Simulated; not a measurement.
# Electron bands of TlBr

TlBr in the cubic space group Pm3̄m, with a = 3.980 Å. The plot shows bands taken from a PBEsol calculation by the program (a plane-wave cutoff of 160 eV and 6 × 6 × 6 k-points). Dots are the computed points. Zero is the top of the valence band.

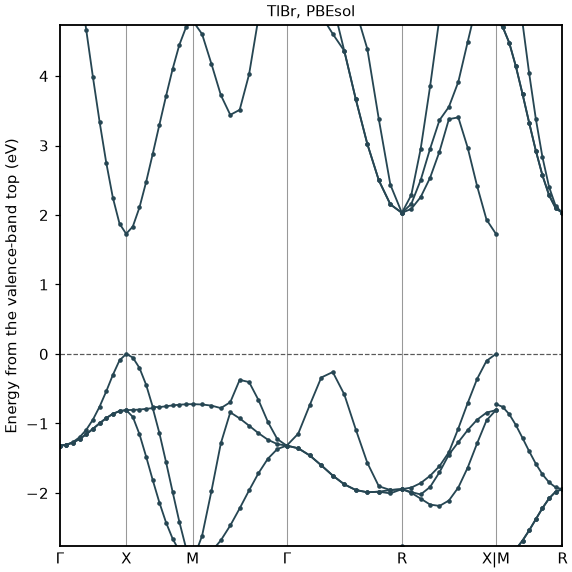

Both band edges lie at X on this path. The gap is 1.73 eV and direct on this path, to within 0.01 eV. PBEsol as a rule gives too small a gap, so the measured one is probably larger. The run leaves out spin–orbit coupling, which for Tl splits and shifts bands noticeably.

| point | highest filled (eV) | lowest empty (eV) | difference (eV) |
| --- | --- | --- | --- |
| Γ | −1.32 | 6.86 | 8.18 |
| X | 0.00 | 1.73 | 1.73 |
| M | −0.72 | 4.80 | 5.52 |
| R | −1.95 | 2.03 | 3.98 |

Some of these levels lie outside the frame of the plot.

Cost of the run (SCF, optical response and bands, PBEsol, LAPW, TlBr, 2 atoms, k-mesh 6×6×6, cutoff 160 eV, dense mesh 12×12×12): 47 s of wall time on 4 threads of Intel Xeon at 2.50GHz (Skylake/Cascade Lake), shared host.
